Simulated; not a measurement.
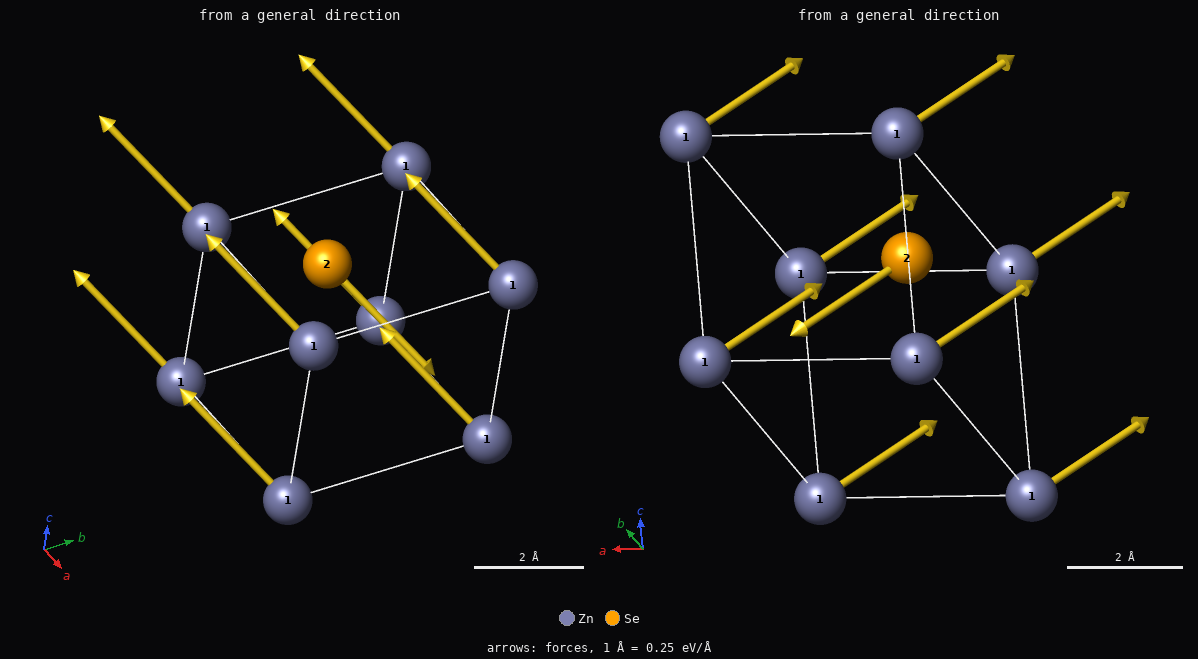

View from two general directions, drawn as a spheres-only model. The frame is the cell (the run's own, in a reduced setting); atoms at its boundary are shown with their periodic copies. The arrows are the computed forces on the atoms.

System: ZnSe. Level of theory and settings: DFT PBE, scalar-relativistic, plane waves, PAW, wavefunction cutoff 420 eV, k-points about 0.25 Å⁻¹ apart, Gaussian smearing of 0.05 eV, no spin polarisation.

Q: Would an optimiser stop at this geometry?

A: No. The atoms still feel forces of up to about 0.62 eV/Å, far above a usual threshold of 0.01 to 0.03 eV/Å.

Q: Which atom is furthest from force balance?

A: Zn1 and Se2, about 0.62 eV/Å.

It derives from a structure as deposited in the Crystallography Open Database. The cell was then strained or its atoms displaced on purpose. It went into a calculation with the program.

Time and hardware: the PBE single point behind this (2 atoms in its input) took 21 s (wall time) on 2 threads of Intel Xeon at 2.5 GHz (Skylake/Cascade Lake), with a peak memory of 0.53 GiB. The host was shared with other jobs. The program was a development build.
